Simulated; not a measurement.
## Single-point calculation, with input and output: TiZn₈Sn₇O₂₄ (part 1 of 2)

System: TiZn₈Sn₇O₂₄ (defect cell, 40 atoms in the cell).
Method: DFT, PBE, plane waves, PAW, spin-polarised.

The structure derives from a Materials Project entry. Figures and captions count atoms from 1; the log counts them from 0 in places.

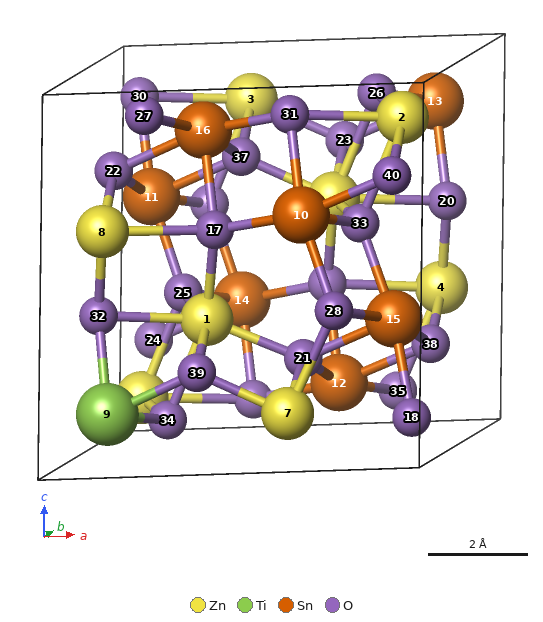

The structure (ball-and-stick view of the cell of the calculation, seen slightly off an axis; atoms are numbered from 1 in the order of the input). An atom can appear more than once, as a periodic image.

**Input file**
```yaml
crystal:
  lattice:
    - [5.3716179649, -3.101305078, 4.7593783821]
    - [0.0, 6.202610156, 4.7593783821]
    - [-5.3716179649, -3.101305078, 4.7593783821]
  atoms:
    - { symbol: Zn, position: [0.3616804088, 0.3608398503, 0.3602343305] }
    - { symbol: Zn, position: [0.868059656, 0.3630419925, 0.8679264966] }
    - { symbol: Zn, position: [0.3639443158, 0.8684428374, 0.8665749806] }
    - { symbol: Zn, position: [0.8693294716, 0.8670722129, 0.3624437444] }
    - { symbol: Zn, position: [0.6332859968, 0.6323198659, 0.6317997288] }
    - { symbol: Zn, position: [0.1379169632, 0.6243389604, 0.1308331078] }
    - { symbol: Zn, position: [0.6252902826, 0.1314840581, 0.1365019865] }
    - { symbol: Zn, position: [0.132339468, 0.137109894, 0.6238146768] }
    - { symbol: Ti, position: [0.1487196715, 0.1477830546, 0.1472588375], spin: 2.0 }
    - { symbol: Sn, position: [0.650695111, 0.1508231929, 0.6483323165] }
    - { symbol: Sn, position: [0.1516544888, 0.6488867311, 0.6492106049] }
    - { symbol: Sn, position: [0.6497890209, 0.6497363965, 0.1501865081] }
    - { symbol: Sn, position: [0.8506175172, 0.8497424048, 0.8491591982] }
    - { symbol: Sn, position: [0.3485294524, 0.8540865202, 0.3481679631] }
    - { symbol: Sn, position: [0.8550765261, 0.3487594269, 0.3471011226] }
    - { symbol: Sn, position: [0.3496700313, 0.3476865378, 0.8535848098] }
    - { symbol: O, position: [0.4035793911, 0.2462713121, 0.6058720464] }
    - { symbol: O, position: [0.9270054729, 0.2451261224, 0.1018248736] }
    - { symbol: O, position: [0.403944837, 0.748987994, 0.1024676139] }
    - { symbol: O, position: [0.9067916023, 0.748644165, 0.600971206] }
    - { symbol: O, position: [0.6073486455, 0.4026045916, 0.2456611498] }
    - { symbol: O, position: [0.1039747376, 0.4030434181, 0.7485057522] }
    - { symbol: O, position: [0.6024320191, 0.9059627648, 0.748065396] }
    - { symbol: O, position: [0.1032587229, 0.9260793902, 0.2445701064] }
    - { symbol: O, position: [0.2470854588, 0.6064427684, 0.4020845539] }
    - { symbol: O, position: [0.7495344611, 0.6015532033, 0.9053215366] }
    - { symbol: O, position: [0.2460608062, 0.1023734238, 0.9255082623] }
    - { symbol: O, position: [0.7499720627, 0.1030409372, 0.402502191] }
    - { symbol: O, position: [0.5939567544, 0.7525785529, 0.3961495443] }
    - { symbol: O, position: [0.0957780519, 0.7504194596, 0.8980312138] }
    - { symbol: O, position: [0.5969143935, 0.2502448881, 0.8985654914] }
    - { symbol: O, position: [0.0999744547, 0.2543588847, 0.3913066408] }
    - { symbol: O, position: [0.7535590818, 0.3967273777, 0.5925087996] }
    - { symbol: O, position: [0.2552812088, 0.3918649342, 0.098470064] }
    - { symbol: O, position: [0.7512757247, 0.8986216037, 0.0943177183] }
    - { symbol: O, position: [0.2510953775, 0.8991352013, 0.5954048479] }
    - { symbol: O, position: [0.3976280397, 0.5931103043, 0.7520441628] }
    - { symbol: O, position: [0.9000040308, 0.5960065158, 0.2496295094] }
    - { symbol: O, position: [0.392777713, 0.0989549621, 0.2537786707] }
    - { symbol: O, position: [0.8995207889, 0.0948952706, 0.7498567406] }
  host:
    lattice:
      - [2.6858089824, 1.550652539, 4.7593783821]
      - [-2.6858089824, 1.550652539, 4.7593783821]
      - [0.0, -3.101305078, 4.7593783821]
    atoms:
      - { symbol: Zn, position: [0.3663585566, 0.3663585566, 0.3663585566] }
      - { symbol: Zn, position: [0.6336414434, 0.6336414434, 0.6336414434] }
      - { symbol: Sn, position: [0.1501688644, 0.1501688644, 0.1501688644] }
      - { symbol: Sn, position: [0.8498311356, 0.8498311356, 0.8498311356] }
      - { symbol: O, position: [0.0505505882, 0.4454694455, 0.7597792599] }
      - { symbol: O, position: [0.7597792599, 0.0505505882, 0.4454694455] }
      - { symbol: O, position: [0.4454694455, 0.7597792599, 0.0505505882] }
      - { symbol: O, position: [0.9494494118, 0.5545305545, 0.2402207401] }
      - { symbol: O, position: [0.5545305545, 0.2402207401, 0.9494494118] }
      - { symbol: O, position: [0.2402207401, 0.9494494118, 0.5545305545] }
basis:
  ecutwfc: "33.1 Ry"
  xc_grid: 2
kpoints:
  mp_grid: { grid: [2, 2, 2], shift: [0.5, 0.5, 0.5] }
hamiltonian:
  xc: pbe
scf:
  occupations: { method: gaussian, width: 0.01 }
  mixing: { algorithm: anderson, beta: 0.9, ndim: 4 }
output:
  forces: true
  eigenvalues: true
magnetization:
  spin_polarized: true
```

Hardware: 4 threads of Arm Neoverse V1, 24 GiB of memory available, shared host.

Command:
```bash
dft run input.yaml --threads 4 --pin off --max-ram 10240MiB --backend cpu --events-out ev --progress --plain --runs-dir out
```

**Output**
```
Engine: dft, aarch64-unknown-linux-gnu
Pseudopotentials: kind: paw
Pseudopotential: Zn, paw, valence charge 12, recommended cutoff 420 eV (normal), Zn.paw
Pseudopotential: Ti, paw, valence charge 12, recommended cutoff 420 eV (normal), Ti.paw
Pseudopotential: Sn, paw, valence charge 14, recommended cutoff 420 eV (normal), Sn.paw
Pseudopotential: O, paw, valence charge 6, recommended cutoff 420 eV (normal), O.paw
Functional definition: PBE
  parameter kappa = 0.804
  parameter beta = 0.06672455060314922
  exchange = pbe_x(kappa = kappa, mu = beta*pi^2/3)
  correlation = pbe_c(beta = beta)
Crystal: 40 atoms, lattice volume = 475.720 Å³
Basis set: ecut = 450.3484423711014 eV, 10325 PW (Γ), exchange–correlation on 120×120×120 points (8 copies of the dense FFT grid, shifted against one another)
Bands: 216, of which v1, the nominal top of the filled ones, is band 175 counted from 1 (174 counted from 0)
Symmetry: 1 space group operations
Space group: P1 (ITA 1), of the structure as read, at distance tolerance 7.8e-5 Å
Magnetic group: BNS 1.1 (UNI 1), of the structure as read, at distance tolerance 7.8e-5 Å
k-points: 4 of 8 (time reversal used)
Non-local potential: Zn, projectors of the file, l = 0: 2, l = 1: 2, l = 2: 3, l = 3: 1
Non-local potential: Ti, projectors of the file, l = 0: 3, l = 1: 2, l = 2: 3, l = 3: 1
Non-local potential: Sn, projectors of the file, l = 0: 2, l = 1: 2, l = 2: 2, l = 3: 2
Non-local potential: O, projectors of the file, l = 0: 2, l = 1: 2, l = 2: 1
PAW form: soft (Blöchl's): semilocal exchange-correlation on the pseudo side does not see the compensation charge
PAW one-centre angular grid: Zn, 590 points (default); XC on 64 Gauss nodes
PAW one-centre angular grid: Ti, 590 points (default); XC on 64 Gauss nodes
PAW one-centre angular grid: Sn, 590 points (default); XC on 64 Gauss nodes
PAW one-centre angular grid: O, 110 points (default); XC on 64 Gauss nodes
Initial density: superposition of atomic densities (chi_scale 0.1, normalization cell, long waves kept (reshape's long-wave potential 0.04 eV rms))
Starting moments: Σ|m| = 2 μB on 1 of 40 sites
Initial wavefunctions: pseudopotential atomic-orbital guess
Functional: x = pbe(κ = 0.804, μ = 0.2195149727645171), c = pbe(β = 0.06672455060314922)
SCF iter   1: F=—  HF=-84852.464916 eV  |F-HF|=—  |Δ(HF+E_count)|=         —  Δρ=5.03e-2 (↑5.03e-2 ↓5.01e-2)  dr2=2.46e1  dr2_m=1.78e0  M=0.000 μB ∫|m|=0.209 μB  β_m=0.90  ethr=3.10e-3  ⟨swp⟩=6.0  Hψ=7266  notcnv=0  defer=7
Mixer restart at iter 1: flushing history
preconditioner: auto → Resta (q_TF=auto, 2.592 Å⁻¹)  ε∞=4.7  [insulator: Δε(μ)=2.920 eV  Ē_g=16.373 eV  σ=0.010 eV  W_gap=1.00  n_scr=152 (ndim 4)  ℏωp=31.5 eV  f_vac=0.000  D(μ)=0.00/eV (n_scr^D=0)  ε∞_Penn≈4.7]
spin=Collinear: Resta preconditioning applied to the charge; magnetization (m = ρ↑ − ρ↓) channel mixes plain (no charge-response kernel on spin).
SCF iter   2: F=—  HF=-84848.076429 eV  |F-HF|=—  |Δ(HF+E_count)|=    4.39e0  Δρ=2.42e-2 (↑2.34e-2 ↓2.42e-2)  dr2=4.85e0  dr2_m=2.95e-2  M=0.000 μB ∫|m|=0.078 μB  β_m=0.90  ethr=3.10e-3  ⟨swp⟩=3.0  Hψ=3274  notcnv=0  defer=296  κ⁻¹=1.0e0(r=1)
SCF iter   3: F=—  HF=-84846.764406 eV  |F-HF|=—  |Δ(HF+E_count)|=    1.31e0  Δρ=1.67e-2 (↑1.67e-2 ↓1.67e-2)  dr2=3.18e0  dr2_m=4.52e-3  M=0.000 μB ∫|m|=0.039 μB  β_m=0.90  ethr=1.39e-3  ⟨swp⟩=3.0  Hψ=3940  notcnv=0  defer=296  κ⁻¹=3.0e-1(r=2)
SCF iter   4: F=—  HF=-84844.374686 eV  |F-HF|=—  |Δ(HF+E_count)|=    2.39e0  Δρ=5.88e-3 (↑5.88e-3 ↓5.80e-3)  dr2=4.17e-1  dr2_m=9.15e-5  M=0.000 μB ∫|m|=0.012 μB  β_m=0.90  ethr=9.08e-4  ⟨swp⟩=2.0  Hψ=2902  notcnv=0  defer=296  κ⁻¹=4.3e-2(r=3)
SCF iter   5: F=—  HF=-84844.174720 eV  |F-HF|=—  |Δ(HF+E_count)|=   2.00e-1  Δρ=2.33e-3 (↑2.29e-3 ↓2.33e-3)  dr2=5.38e-2  dr2_m=6.12e-5  M=0.000 μB ∫|m|=0.006 μB  β_m=0.90  ethr=1.19e-4  ⟨swp⟩=2.0  Hψ=2840  notcnv=0  defer=296  κ⁻¹=3.2e-2(r=3)
SCF iter   6: F=—  HF=-84844.167088 eV  |F-HF|=—  |Δ(HF+E_count)|=   7.63e-3  Δρ=1.14e-3 (↑1.13e-3 ↓1.14e-3)  dr2=1.41e-2  dr2_m=6.29e-6  M=0.000 μB ∫|m|=0.001 μB  β_m=0.90  ethr=1.54e-5  ⟨swp⟩=2.0  Hψ=2542  notcnv=0  defer=296  κ⁻¹=4.1e-3(r=3)
SCF iter   7: F=—  HF=-84844.159533 eV  |F-HF|=—  |Δ(HF+E_count)|=   7.56e-3  Δρ=2.98e-4 (↑2.97e-4 ↓2.98e-4)  dr2=1.76e-3  dr2_m=1.22e-7  M=0.000 μB ∫|m|=0.000 μB  β_m=0.90  ethr=4.03e-6  ⟨swp⟩=2.0  Hψ=2648  notcnv=0  defer=296  κ⁻¹=7.4e-3(r=3)
SCF iter   8: F=—  HF=-84844.159900 eV  |F-HF|=—  |Δ(HF+E_count)|=   3.66e-4  Δρ=2.58e-4 (↑2.58e-4 ↓2.58e-4)  dr2=1.03e-3  dr2_m=1.67e-8  M=0.000 μB ∫|m|=0.000 μB  β_m=0.90  ethr=5.04e-7  ⟨swp⟩=2.0  Hψ=3160  notcnv=0  defer=296  κ⁻¹=2.8e-2(r=3)
SCF iter   9: F=—  HF=-84844.159547 eV  |F-HF|=—  |Δ(HF+E_count)|=   3.53e-4  Δρ=8.77e-5 (↑8.77e-5 ↓8.69e-5)  dr2=1.64e-4  dr2_m=2.82e-8  M=0.000 μB ∫|m|=0.000 μB  β_m=0.90  ethr=2.93e-7  ⟨swp⟩=2.0  Hψ=2604  notcnv=0  defer=296  κ⁻¹=4.6e-2(r=3)
SCF iter  10: F=—  HF=-84844.159585 eV  |F-HF|=—  |Δ(HF+E_count)|=   3.72e-5  Δρ=6.71e-5 (↑6.64e-5 ↓6.71e-5)  dr2=6.70e-5  dr2_m=1.15e-9  M=0.000 μB ∫|m|=0.000 μB  β_m=0.90  ethr=4.69e-8  ⟨swp⟩=2.0  Hψ=3143  notcnv=0  defer=296  κ⁻¹=5.5e-2(r=3)
SCF iter  11: F=—  HF=-84844.159574 eV  |F-HF|=—  |Δ(HF+E_count)|=   1.08e-5  Δρ=3.66e-5 (↑3.66e-5 ↓3.64e-5)  dr2=2.15e-5  dr2_m=5.60e-10  M=0.000 μB ∫|m|=0.000 μB  β_m=0.90  ethr=1.91e-8  ⟨swp⟩=2.0  Hψ=2786  notcnv=0  defer=296  κ⁻¹=1.2e-1(r=3)
SCF iter  12: F=—  HF=-84844.159576 eV  |F-HF|=—  |Δ(HF+E_count)|=   1.81e-6  Δρ=2.75e-5 (↑2.75e-5 ↓2.75e-5)  dr2=1.00e-5  dr2_m=7.39e-11  M=0.000 μB ∫|m|=0.000 μB  β_m=0.90  ethr=6.15e-9  ⟨swp⟩=2.0  Hψ=2658  notcnv=0  defer=296  κ⁻¹=1.6e-1(r=3)
SCF iter  13: F=—  HF=-84844.159571 eV  |F-HF|=—  |Δ(HF+E_count)|=   4.19e-6  Δρ=5.67e-6 (↑5.60e-6 ↓5.67e-6)  dr2=1.12e-6  dr2_m=1.77e-11  M=0.000 μB ∫|m|=0.000 μB  β_m=0.90  ethr=2.87e-9  ⟨swp⟩=2.0  Hψ=2600  notcnv=0  defer=296  κ⁻¹=5.4e-2(r=3)
SCF iter  14: F=—  HF=-84844.159572 eV  |F-HF|=—  |Δ(HF+E_count)|=   4.68e-7  Δρ=3.44e-6 (↑3.44e-6 ↓3.44e-6)  dr2=1.72e-7  dr2_m=1.51e-12  M=0.000 μB ∫|m|=0.000 μB  β_m=0.90  ethr=3.20e-10  ⟨swp⟩=2.0  Hψ=3128  notcnv=0  defer=296  κ⁻¹=3.9e-2(r=3)
SCF iter  15: F=—  HF=-84844.159572 eV  |F-HF|=—  |Δ(HF+E_count)|=   1.80e-8  Δρ=3.70e-6 (↑3.69e-6 ↓3.70e-6)  dr2=1.64e-7  dr2_m=4.77e-13  M=0.000 μB ∫|m|=0.000 μB  β_m=0.90  ethr=4.93e-11  ⟨swp⟩=2.0  Hψ=3120  notcnv=0  defer=296  κ⁻¹=3.3e-2(r=3)
SCF iter  16: F=—  HF=-84844.159572 eV  |F-HF|=—  |Δ(HF+E_count)|=   5.29e-8  Δρ=9.22e-7 (↑9.22e-7 ↓9.20e-7)  dr2=1.68e-8  dr2_m=1.83e-13  M=0.000 μB ∫|m|=0.000 μB  β_m=0.90  ethr=4.67e-11  ⟨swp⟩=2.0  Hψ=2700  notcnv=0  defer=296  κ⁻¹=7.0e-2(r=3)
SCF iter  17: F=-84844.159572 eV  HF=-84844.159572 eV  |F-HF|=8.13e-8  |Δ(HF+E_count)|=   2.67e-8  Δρ=1.59e-6 (↑1.59e-6 ↓1.59e-6)  dr2=8.38e-8  dr2_m=1.21e-13  M=0.000 μB ∫|m|=0.000 μB  ethr=4.79e-12  ⟨swp⟩=9.1  Hψ=8667  notcnv=0
SCF 1 converged in 17 iterations: F = -84844.159572 eV  dr2 = 8.38e-8
  greatest PAW one-centre occupation: 0.999 electrons in one spin orbital (limit 2), on the Ti atom at site 8 (counted from 0), in its partial waves of l = 0
```

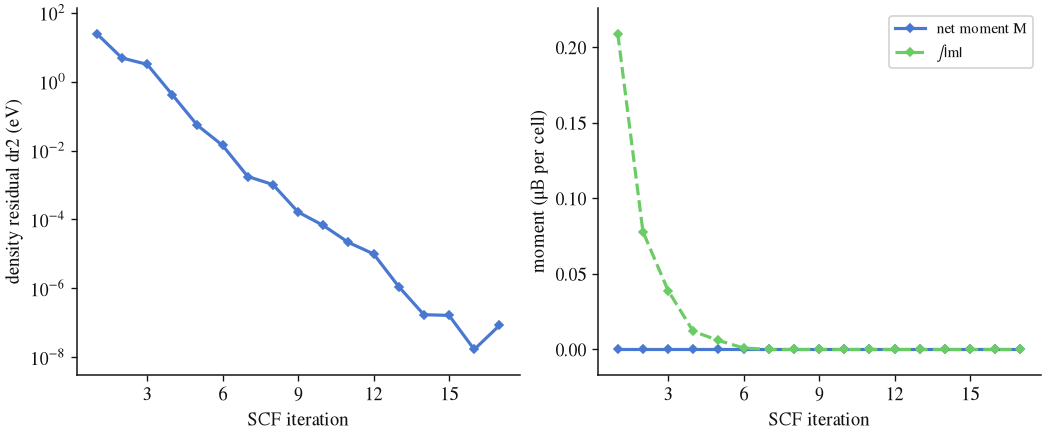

Convergence of the self-consistent field: density residual dr2 and magnetic moment against the SCF iteration. The residual comes down, with one marked jump up, by a factor of about 5, at step 17. The net moment stays at 0.0 μB per cell, and ∫|m| falls to zero.

```
WARN: the starting moments were not kept: the SCF closed with an absolute magnetisation of 5.5e-7 μB, where they sum to 2 μB in size (1 site). That is at most 0.1 of that sum. Measured as dr2_m measures the in/out step, that magnetisation stands 3.1e-14 eV from none, at or under the dr2_threshold of 1.0e-7 eV: it is no larger than a step whose dr2_m would equal this threshold. The system may hold no moment; this SCF shows only that its start led to no more than that. To try another start: raise the starting moments (crystal.atoms[].spin, magnetization.per_species, magnetization.initial_magnetization, or on a non-collinear deck that types none of these the spinor_matrix: blocks that start its atoms; where the total moment is fixed, keep their sum and leave initial_magnetization as it is; typed ones take the place of any that the run laid by itself, positive ones on a crystal's lanthanoids without a Hubbard term where scf.initial_density.shell_occupations: [] is typed) or, if the notice of its spin-set hold's release reads "site moments contracting" or "site moments show no strong build", lengthen the hold (scf.mixing.spin_hold: { on: { confirm: 4 } }). Each may lead to a state that holds a moment. A second SCF, from the converged charge density, with the starting moments and any scf.initial_density.shell_occupations laid on it anew, would have followed, and was not run: the deck does not ask for one (magnetization.retry_lost_moments is false, the default). To let it run, set magnetization.retry_lost_moments: true and run the deck again, where that key's refused combinations let it; where memory then withholds it, that run's warning says so.
this state was not tested for a lower state beside it, because the mixer in use, unlike msr1, does not test its closes by its own steps (another_mixer; see scf.mixing.algorithm and scf.lower_state_search)
SCF converged after 17 iterations
Magnetization: 0.0000 μB (175.0000 up, 175.0000 down)
Absolute magnetization: 0.0000 μB (∫|ρ↑−ρ↓|, with the PAW one-centre terms)
Spin contamination: 0.0000 ħ² per cell (⟨S²⟩ above its minimum at these occupations)
Per-site moments (μB) at R_I (Å): [(-4.5423786569207744e-10, 0.8693855163348757), (-2.2611180878500145e-10, 0.8464608659585138), (-1.5093162936131173e-10, 0.846440087339911), (-1.518395147672188e-10, 0.8465651498087472), (7.897209931224825e-11, 0.8462354497069363), (-2.305359436362522e-10, 0.8299796449080532), (-4.753413768005894e-12, 0.8300580642155951), (-4.791375435993692e-11, 0.8299296129546818), (-5.534464271842966e-8, 0.7827501125724431), (-2.7553263057740124e-10, 0.8536400634263746), (-7.105681571629917e-12, 0.8536441172115713), (-1.9349983850657505e-10, 0.8537011867545308), (1.0773533015168767e-10, 0.85586554837109), (-1.6376187199035502e-9, 0.847070706800504), (-1.4629407506088404e-9, 0.8471415320236377), (-1.4389621016752267e-9, 0.8470750856035677), (3.069669963255203e-10, 0.8536400634263746), (5.435352000826842e-8, 0.7827967662285157), (2.1482186390709384e-9, 0.846440087339911), (-2.608842775494061e-9, 0.8512408624056763), (-4.296225417343504e-10, 0.8537011867545308), (-2.0037027824343867e-9, 0.8464608659585138), (-1.250020909156971e-9, 0.8512610692770101), (5.454962427968312e-8, 0.7827501125724431), (8.744191034721426e-10, 0.8536441172115713), (-9.783115237740845e-11, 0.851280546520085), (5.3572608617017015e-8, 0.7828834776499762), (1.4027062678546479e-9, 0.8465651498087472), (-1.0273100443942435e-10, 0.8464022905440213), (2.552207657209847e-10, 0.8476974914638707), (2.0607705529969116e-9, 0.845560152103584), (1.992649183033331e-8, 0.8299296129546818), (-1.9988555487890995e-9, 0.8462354497069363), (2.425638525061806e-8, 0.8299796449080532), (-1.186856103526165e-9, 0.84776472344639), (1.2544649543511108e-10, 0.8456779197456753), (-9.06756231830176e-10, 0.8463387580806951), (3.3864538740220397e-9, 0.8455194089338721), (2.426178157106943e-8, 0.8300580642155951), (-4.21077819677895e-10, 0.8477369896531958)]
Free energy (F): -84844.159572 eV
Harris-Foulkes:  -84844.159572 eV  (|F-HF|=8.13e-8)
Internal energy: -84844.159572 eV  (E = F + TS)
E sigma→0 (E₀):  -84844.159572 eV
Fermi energy:    9.401708 eV
--- Per-component energies (eV) ---
  E_band       = -334.600890
  E_kinetic    = 6823.846244
  E_local      = -26922.915815  (includes V_loc(G=0)·N_el)
  E_nonlocal   = 5922.209280
  E_hartree    = 12081.113393
  E_xc         = -5607.648132
  E_vxc        = -3430.428308  (∫ρ·V_xc dr)
  E_paw        = -48541.853699  (= ΣΔE_a)
  E_vpaw       = -6889.582524  (= ΣTr[D̂ρ^β])
  E_aug_tail   = 0.045577  (compensation charges beyond the density's cutoff)
  E_ewald      = -28598.956421
  E_smearing   = -0.000000  (= −TS)
  E_closure    = -0.000000  (closes the sum)
  Σ components = -84844.159572   (vs F -84844.159572, Δ=0.00e0)
```

Run time: the run behind this (40 atoms in its input) needed 1.9 min (wall time) on 4 threads of Arm Neoverse V1. The machine was shared, so the time is rough. The program was a development build.
